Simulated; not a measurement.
# Formation energy of Co_Mg in MgF₂

Co on a Mg site (Co_Mg) in MgF₂ (P4₂/mnm), in a supercell of 72 atoms, by PBEsol. Formation energies are given with chemical potentials of the pure elements. For Mg that is the Mg-rich limit. Other conditions shift all charge states alike, by an amount that depends on the compounds of Co too. The solid line is the lowest formation energy, dotted lines continue each charge state, and the slope is the charge.

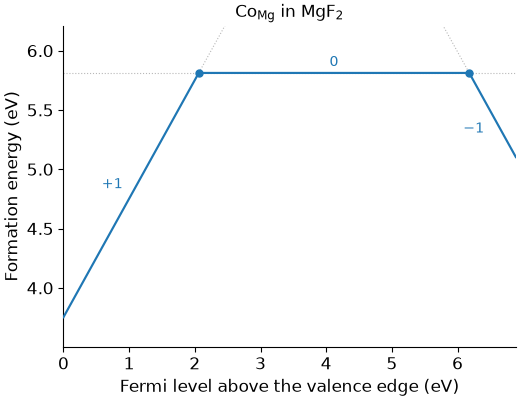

From the valence edge to the conduction edge the lowest charge state goes +1 → 0 → −1. The transition levels are ε(+1/0) = 2.06 eV and ε(0/−1) = 6.18 eV, counted from the valence edge.

| charge state | formation energy at the valence edge (eV) | at the conduction edge (eV) |
| --- | --- | --- |
| +1 | 3.75 | 10.64 |
| 0 | 5.81 | 5.81 |
| −1 | 11.99 | 5.10 |

Charge states from +1 to −1 were run. Charged states carry corrections for the periodic images and the potential's zero, of up to 0.45 eV. PBEsol gives a gap of 6.89 eV, probably less than the measured one, and it can misplace deep levels by an eV or more. The chemical potential of Co is that of the pure element; where a compound with the host's elements holds it more firmly, the true limit is lower, which raises all these energies alike and leaves the levels alone.

Values given without a source come from calculations.

Wall times in the study that this comes from, which may hold more runs than are used here, all on 4 threads of Intel Xeon 6975P-C (Granite Rapids), shared host:

| run | level | formula | atoms | charge | k-mesh | cutoff | runs | wall time |
| --- | --- | --- | --- | --- | --- | --- | --- | --- |
| relaxation of atoms | PBEsol | Mg23CoF48 | 72 | -1 to +1 | 1×1×1 | 420 eV | 2 | 54 to 82 s each |
| relaxation of atoms | PBEsol, spin-polarised | Mg23CoF48 | 72 | -1 to +1 | 1×1×1 | 420 eV | 5 | 83 s to 5.1 min each |
| relaxation of atoms | PBEsol | MgF2 | 18 | 0 | 2×2×1 | 420 eV | 1 | 1.7 s |
| SCF and bands | PBEsol | MgF2 | 6 | 0 | 6×6×9 | 420 eV | 2 | 2.2 to 2.3 s each |
| SCF, from a saved state | PBEsol | Mg23CoF48 | 72 | -1 to +1 | 2×2×2 | 420 eV | 2 | 45 to 72 s each |
| SCF, from a saved state | PBEsol, spin-polarised | Mg23CoF48 | 72 | 0 | 2×2×2 | 420 eV | 5 | 4.3 to 29 min each |
| SCF and fields at the nuclei, from a saved state | PBEsol, spin-polarised | Mg23CoF48 | 72 | -1 to +1 | 2×2×2 | 420 eV | 5 | 92 s to 1.8 min each |
| SCF | PBEsol | MgF2 | 18 | 0 | 4×4×2 | 420 eV | 1 | 1.3 s |
| place-levels (post-processing) | PBEsol | Mg23CoF48 | 72 | 0 | – | – | 1 | 0.74 s |

Each time is that of one step. Some steps read the files of earlier runs, which need not all be listed here.
